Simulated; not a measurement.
# Atoms in VF₃

VF₃ (space group R3̄c, No. 167), a = 5.129 Å and c = 13.368 Å. This is the relaxed structure, by PBEsol.

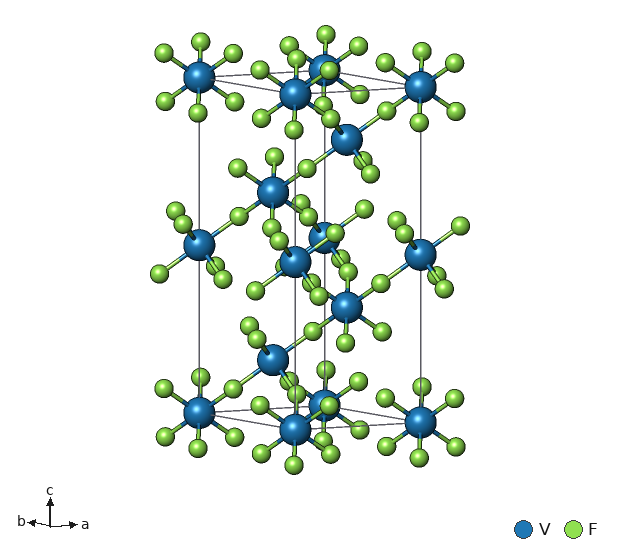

Thin lines mark the conventional cell. Atoms beyond the cell are drawn where they complete the neighbours of those inside.

Each V has six F neighbours, 1.92 Å away, at the corners of a regular octahedron. The VF₆ octahedra share corners with one another. Each F is bound to two V. The bonds link all atoms into one three-dimensional net.

With 6 formula units in a cell of 304.6 Å³ the density is 3.53 g/cm³. The run says nothing on whether this crystal structure is the stable one.

The run (cell relaxation, PBEsol, spin-polarised, VF3, 8 atoms, k-mesh 7×6×6, cutoff 420 eV) took 70 s on 4 threads of AMD EPYC 9R45 (Zen 5), shared host.
